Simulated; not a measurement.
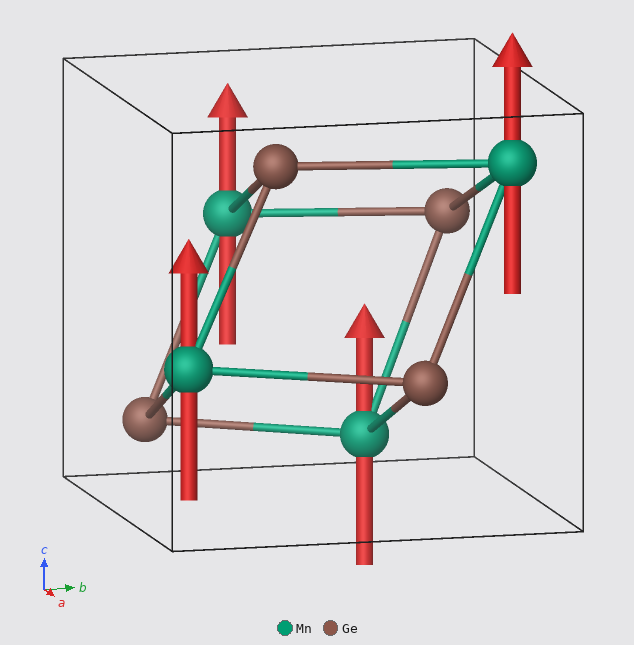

This ball-and-stick model is shown slightly off an axis. The outline marks the simulation cell. Arrows are the site magnetic moments above 0.25 μB; longer means larger, and red and blue are up and down (without spin-orbit coupling the axis itself is arbitrary).

This is the state reached for MnGe. The calculation: DFT PBE, scalar-relativistic, plane waves, PAW, with 420 eV cutoff, 8×8×8 k-points, Gaussian smearing of 0.1 eV, collinear spins.

> How are the moments ordered?

Ferromagnetic (within this cell). Site moments: 4 Mn +2.1 μB. The net spin moment of the whole cell is 8.0 μB, including what lies between the atoms and on sites without an arrow.

Its origin is a structure listed in the Materials Project. Atoms and cell were optimised with DFT PBE, scalar-relativistic, plane waves, PAW.

Time and hardware: the PBE cell relaxation behind this (8 atoms in its input) took 6 min of wall time on one thread of Intel Xeon 6975P-C (Granite Rapids), with a peak memory of 0.78 GiB. The host was shared, so the time is rough. The program was a development build.
